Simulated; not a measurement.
# Geometry relaxation, with input and output: Ge (part 1 of 2)

Ge (12 atoms in the cell), computed with DFT, PBE, plane-wave PAW, default files, scalar-relativistic, frozen cores, no spin polarisation.

Its volume is 1.02 times that of the source entry. It belongs to a series of runs on one base structure; here: volume scaled by 1.02, ions relaxed. Figures and captions count atoms from 1; the log counts them from 0 in places.

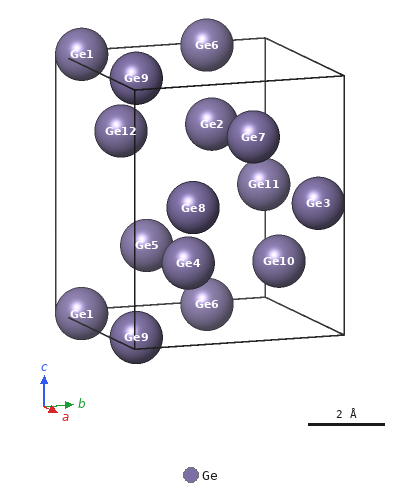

The structure as given in the input (spheres-only view of the cell of the calculation, seen slightly off an axis; atoms are numbered from 1 in the order of the input).

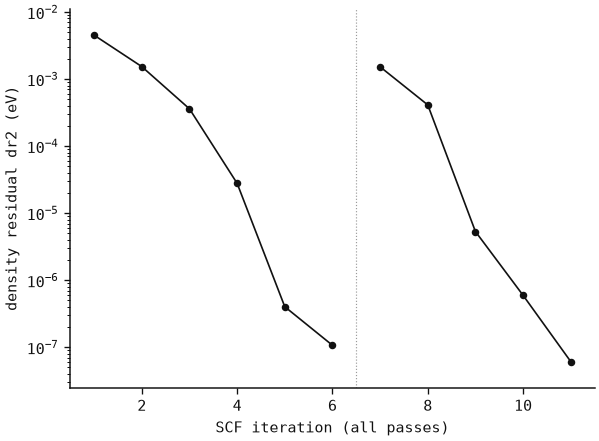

Convergence of the self-consistent field: density residual dr2 against the SCF iteration. The dotted lines part the SCF passes of the relaxation: geometry steps, rejected trials and re-solves on a re-selected basis. The passes take 6 and 5 iterations.

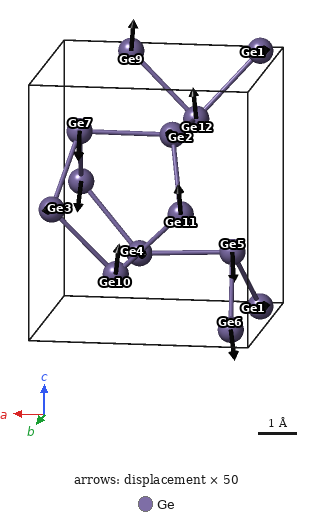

The starting structure with the displacements as black arrows, magnified 50 times (ball-and-stick view of the cell of the calculation, seen at an oblique angle). The energy falls by 0.3 meV per atom in 1 geometry step. The largest force component goes from 0.046 to 0.0063 eV/Å. The largest moves, 0.017 Å, are those of 8 atoms (Ge5, Ge6, Ge7, Ge8 and others). The cell doesn't change. Among the contacts that change: Ge1–Ge12 2.519 → 2.512 Å. The space group stays P4_32_12 (No. 96). (Atoms are counted from 1 in the order of the input.)

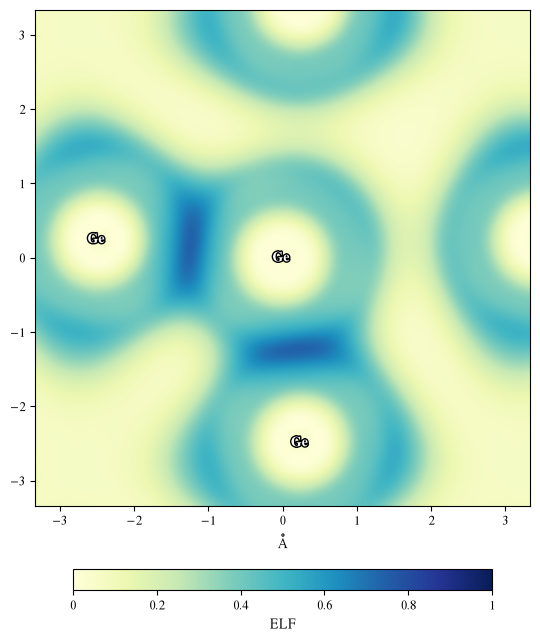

ELF on the (001) plane of the conventional cell. Ge–Ge (2.50 Å): the ELF peaks at about 0.75 between the atoms, which marks localised, shared-pair bonding. The fields are those of the smooth PAW valence density.

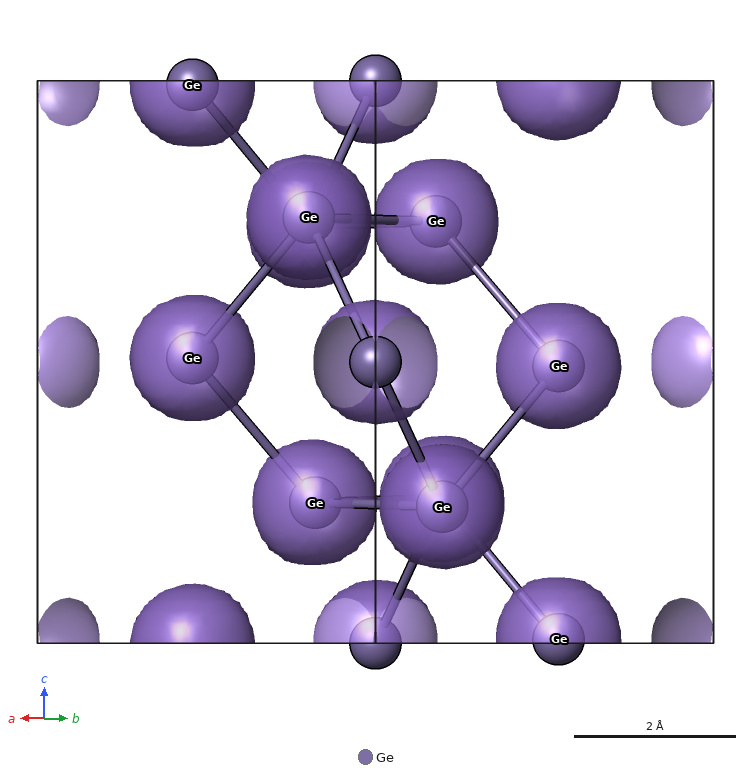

Isosurface of the valence pseudo-density at 0.8 e/Å³ (purple), seen along [110]. Sticks mark near contacts. The outline is the cell set on symmetry axes. At this value the density breaks into separate islands; it holds about 70 % of the electrons treated as valence (semicore included). It is pinched off along the Ge–Ge (2.50 Å) contacts. On the grid the lowest density along these lines, outside the cores, is 0.44 e/Å³ (Ge–Ge, 2.50 Å).

The input that produced these results follows, with the program's output.

### Input
```yaml
crystal:
  lattice:
    - [5.9692726677, 0.0, 0.0]
    - [0.0, 5.9692726677, 0.0]
    - [0.0, 0.0, 7.0262265127]
  atoms:
    - { symbol: Ge, position: [0.0898950499, 0.0898950499, 0.0] }
    - { symbol: Ge, position: [0.4101049501, 0.5898950499, 0.75] }
    - { symbol: Ge, position: [0.9101049501, 0.9101049501, 0.5] }
    - { symbol: Ge, position: [0.5898950499, 0.4101049501, 0.25] }
    - { symbol: Ge, position: [0.1723421976, 0.3691194162, 0.259502272] }
    - { symbol: Ge, position: [0.1308805838, 0.6723421976, 0.009502272] }
    - { symbol: Ge, position: [0.8276578024, 0.6308805838, 0.759502272] }
    - { symbol: Ge, position: [0.8691194162, 0.3276578024, 0.509502272] }
    - { symbol: Ge, position: [0.6723421976, 0.1308805838, -0.009502272] }
    - { symbol: Ge, position: [0.6308805838, 0.8276578024, 0.240497728] }
    - { symbol: Ge, position: [0.3276578024, 0.8691194162, 0.490497728] }
    - { symbol: Ge, position: [0.3691194162, 0.1723421976, 0.740497728] }
kpoints:
  mp_grid: { grid: [8, 8, 7] }
scf:
  occupations: { method: fermi_dirac, width: 0.02 }
hamiltonian:
  xc: pbe
  pseudopotentials: { kind: paw, frozen_core: stored }
output:
  forces: true
  stress: true
  populations: true
  efg: { quadrupole_moments_barn: { Ge: -0.196 } }
  write_density: true
  write_potential: true
  elf: true
  volumetric_format: npy
relax:
  f_tol: 0.02
  max_steps: 60
```

Command:
```bash
dft run input.yaml --threads 4 --pin off --max-ram 8192MiB --backend cpu --events-out ev --progress --plain --runs-dir out
```

### What the program printed
```
Warning: output.stress: scf.convergence.dr2_threshold = 1e-7 eV (the SCF's general default) is looser than the 1.2e-9 eV advised for a printed stress (1e-10 eV for each atom of the cell: 12). What an SCF threshold leaves in a stress goes as its square root, and in the free energy as the threshold itself, and one threshold admits the most on a small cell: of the crystals measured, under no hybrid functional and no lock of the moments, on runs that ended without the residual-converged pass, on stresses that held no estimate of that error, the worst erred by over 100 MPa in a component at 1e-7 eV an atom and by under 5 at 1e-10. Every solve of this run answers to scf.convergence.dr2_threshold, and the tensor of one is reported: a single SCF on the reported geometry and on this run's grids (its basis.xc_grid and basis.ecutrho_ratio typed), with scf.convergence.dr2_threshold at 1.2e-9 eV or tighter, prints it and tightens no other solve. Else set scf.convergence.dr2_threshold to 1.2e-9 eV or tighter. The threshold is an SCF's pass mark: one that does not reach it within its budget of iterations ends unconverged, or closes short of it on a stop that the run arms, and scf.convergence.dr2_threshold's page says what that costs each kind of run
Engine: dft, x86_64-unknown-linux-gnu
Pseudopotentials: kind: paw
Pseudopotential: Ge, paw, valence charge 14, recommended cutoff 420 eV (normal), Ge.paw
Functional definition: PBE
  parameter kappa = 0.804
  parameter beta = 0.06672455060314922
  exchange = pbe_x(kappa = kappa, mu = beta*pi^2/3)
  correlation = pbe_c(beta = beta)
Crystal: 12 atoms, lattice volume = 250.360 Å³
Basis set: ecut = 420 eV, 4887 PW (Γ), exchange–correlation on 80×80×96 points (8 copies of the dense FFT grid, shifted against one another)
Bands: 101, of which v1, the nominal top of the filled ones, is band 84 counted from 1 (83 counted from 0)
Symmetry: 8 space group operations
Space group: P43212 (ITA 96), of the structure as read, at distance tolerance 6.3e-5 Å
k-points: 60 of 448 (time reversal used)
Non-local potential: Ge, projectors of the file, l = 0: 2, l = 1: 2, l = 2: 3, l = 3: 1
PAW form: soft (Blöchl's): semilocal exchange-correlation on the pseudo side does not see the compensation charge
PAW one-centre angular grid: Ge, 590 points (default); XC on 64 Gauss nodes
Initial density: superposition of atomic densities (neutral atoms: chi_scale 0, normalization atom), corrected by the library's trained network
Initial wavefunctions: pseudopotential atomic-orbital guess
Functional: x = pbe(κ = 0.804, μ = 0.2195149727645171), c = pbe(β = 0.06672455060314922)
SCF iter   1: F=—  HF=-51538.054531 eV  |F-HF|=—  |Δ(HF+E_count)|=         —  Δρ=1.59e-3  dr2=4.50e-3  ethr=1.77e-3  ⟨swp⟩=6.0  Hψ=21499  notcnv=0  defer=6
preconditioner: auto → Resta (q_TF=auto, 2.553 Å⁻¹)  ε∞=2.9  [insulator: Δε(μ)=0.485 eV  Ē_g=22.278 eV  σ=0.020 eV  W_gap=1.00  n_scr=80 (ndim 8)  ℏωp=30.4 eV  f_vac=0.000  D(μ)=0.00/eV (n_scr^D=0)  ε∞_Penn≈2.9]
SCF iter   2: F=—  HF=-51538.050687 eV  |F-HF|=—  |Δ(HF+E_count)|=   3.84e-3  Δρ=9.37e-4  dr2=1.53e-3  ethr=2.68e-6  ⟨swp⟩=2.0  Hψ=11567  notcnv=0  defer=378
SCF iter   3: F=—  HF=-51538.050896 eV  |F-HF|=—  |Δ(HF+E_count)|=   2.09e-4  Δρ=4.46e-4  dr2=3.59e-4  ethr=9.09e-7  ⟨swp⟩=2.0  Hψ=10419  notcnv=0  defer=378
SCF iter   4: F=—  HF=-51538.051121 eV  |F-HF|=—  |Δ(HF+E_count)|=   2.25e-4  Δρ=1.35e-4  dr2=2.78e-5  ethr=2.14e-7  ⟨swp⟩=2.0  Hψ=6841  notcnv=0  defer=378
iter 5 did not close the SCF: its close was put off for the readings that it lacked (scf_convergence_deferred on its scf_iter line)
SCF iter   5: F=-51538.051097 eV  HF=-51538.051097 eV  |F-HF|=9.94e-8  |Δ(HF+E_count)|=   2.37e-5  Δρ=1.35e-5  dr2=4.02e-7  ethr=1.65e-8  ⟨swp⟩=2.0  Hψ=10441  notcnv=0  defer=378
SCF iter   6: F=-51538.051097 eV  HF=-51538.051097 eV  |F-HF|=3.03e-7  |Δ(HF+E_count)|=   3.55e-7  Δρ=6.98e-6  dr2=1.07e-7  ethr=2.39e-10  ⟨swp⟩=6.0  Hψ=33504  notcnv=0
SCF 1 converged in 6 iterations: F = -51538.051097 eV  dr2 = 1.07e-7
  greatest PAW one-centre occupation: 0.998 electrons in one spin orbital (limit 2), on the Ge atom at site 10 (counted from 0), in its partial waves of l = 2
relax step   1: F+E_penalty+E_count = -51538.05109716 eV  Δ(F+E_penalty+E_count) = +0.000e0 eV  max|allowed force component| = 4.623e-2 eV/Å  Δτ_max = 0.0000 Å  (6 SCF iters, dr2 threshold 1.00e-5 eV, accepted)
Initial density: handed on by an earlier stage of this run
Initial wavefunctions: those handed on with the density
iter 1 solved again at ethr=8.69e-7 eV; its pass at ethr=3.10e-3 eV (dr2=1.46e-3 eV) is discarded
SCF iter   1: F=—  HF=-51538.054268 eV  |F-HF|=—  |Δ(HF+E_count)|=         —  Δρ=1.11e-3  dr2=1.52e-3  ethr=8.69e-7  ⟨swp⟩=2.0  Hψ=16462  notcnv=0  defer=661
preconditioner: auto → Resta (q_TF=auto, 2.553 Å⁻¹)  ε∞=2.9  [insulator: Δε(μ)=0.501 eV  Ē_g=22.296 eV  σ=0.020 eV  W_gap=1.00  n_scr=80 (ndim 8)  ℏωp=30.4 eV  f_vac=0.000  D(μ)=0.00/eV (n_scr^D=0)  ε∞_Penn≈2.9]
SCF iter   2: F=—  HF=-51538.054154 eV  |F-HF|=—  |Δ(HF+E_count)|=   1.13e-4  Δρ=5.91e-4  dr2=4.11e-4  ethr=8.69e-7  ⟨swp⟩=1.5  Hψ=5488  notcnv=0  defer=661
SCF iter   3: F=—  HF=-51538.054151 eV  |F-HF|=—  |Δ(HF+E_count)|=   3.92e-6  Δρ=5.18e-5  dr2=5.32e-6  ethr=2.45e-7  ⟨swp⟩=2.0  Hψ=6318  notcnv=0  defer=661
SCF iter   4: F=—  HF=-51538.054132 eV  |F-HF|=—  |Δ(HF+E_count)|=   1.81e-5  Δρ=1.74e-5  dr2=5.95e-7  ethr=3.17e-9  ⟨swp⟩=2.0  Hψ=10437  notcnv=0  defer=661
SCF iter   5: F=-51538.054132 eV  HF=-51538.054132 eV  |F-HF|=5.14e-8  |Δ(HF+E_count)|=   5.75e-7  Δρ=6.43e-6  dr2=6.12e-8  ethr=5.95e-11  ⟨swp⟩=7.2  Hψ=42313  notcnv=0
SCF 2 converged in 5 iterations: F = -51538.054132 eV  dr2 = 6.12e-8
  greatest PAW one-centre occupation: 0.998 electrons in one spin orbital (limit 2), on the Ge atom at site 11 (counted from 0), in its partial waves of l = 2
relax step   2: F+E_penalty+E_count = -51538.05413185 eV  Δ(F+E_penalty+E_count) = -3.035e-3 eV  max|allowed force component| = 6.298e-3 eV/Å  Δτ_max = 0.0174 Å  (5 SCF iters, accepted)
NSCF: frozen V_eff on 60 k-points
the band table was solved once a step of the walk had ended and its energy, with any forces and stress, was formed, with the checks that follow a solve (25827 applications of the Hamiltonian). They found nothing against the state; the energy, forces and stress were not computed again (output.eigenvalues in the input reference)
SCF converged after 5 iterations
Free energy (F): -51538.054132 eV
Harris-Foulkes:  -51538.054132 eV  (|F-HF|=5.14e-8)
Internal energy: -51538.054132 eV  (E = F + TS)
E sigma→0 (E₀):  -51538.054132 eV
Entropy (-TS):   -0.000000 eV (-0.000 meV/atom)
Fermi energy:    9.278509 eV
--- Per-component energies (eV) ---
  E_band       = -1617.249252
  E_kinetic    = 1332.060876
  E_local      = -27904.089015  (includes V_loc(G=0)·N_el)
  E_nonlocal   = 5012.021461
  E_hartree    = 12226.389874
  E_xc         = -905.975525
  E_vxc        = -773.993950  (∫ρ·V_xc dr)
  E_paw        = -24228.110543  (= ΣΔE_a)
  E_vpaw       = -3736.022767  (= ΣTr[D̂ρ^β])
  E_aug_tail   = 0.003437  (compensation charges beyond the density's cutoff)
  E_ewald      = -17070.354697
  E_smearing   = -0.000000  (= −TS)
  E_closure    = -0.000000  (closes the sum)
  Σ components = -51538.054132   (vs F -51538.054132, Δ=0.00e0)
--- Forces (eV/Å), atoms counted from 1 ---
  atom   1  Ge    -0.00096313    -0.00096313     0.00000000
  atom   2  Ge     0.00096313    -0.00096313     0.00000000
  atom   3  Ge     0.00096313     0.00096313     0.00000000
  atom   4  Ge    -0.00096313     0.00096313     0.00000000
  atom   5  Ge    -0.00629827     0.00521511     0.00114448
  atom   6  Ge    -0.00521511    -0.00629827     0.00114448
  atom   7  Ge     0.00629827    -0.00521511     0.00114448
  atom   8  Ge     0.00521511     0.00629827     0.00114448
  atom   9  Ge    -0.00629827    -0.00521511    -0.00114448
  atom  10  Ge    -0.00521511     0.00629827    -0.00114448
  atom  11  Ge     0.00629827     0.00521511    -0.00114448
  atom  12  Ge     0.00521511    -0.00629827    -0.00114448
  max |Σ_I F_I| component: 1.01e-16 eV/Å
--- Stress (GPa, compression-positive) ---
        1.784369       0.000000       0.000000
        0.000000       1.784369       0.000000
        0.000000       0.000000       1.551763
  P = ⅓ Tr σ = 1.7068 GPa (17.068 kbar)
```

Cost: the run behind this (12 atoms in its input) took 95 s of wall time on 4 threads of Intel Xeon Platinum 8259CL (Skylake/Cascade Lake), with a peak memory of 1.9 GiB. The host was shared, so the time is rough. The program was a development build.
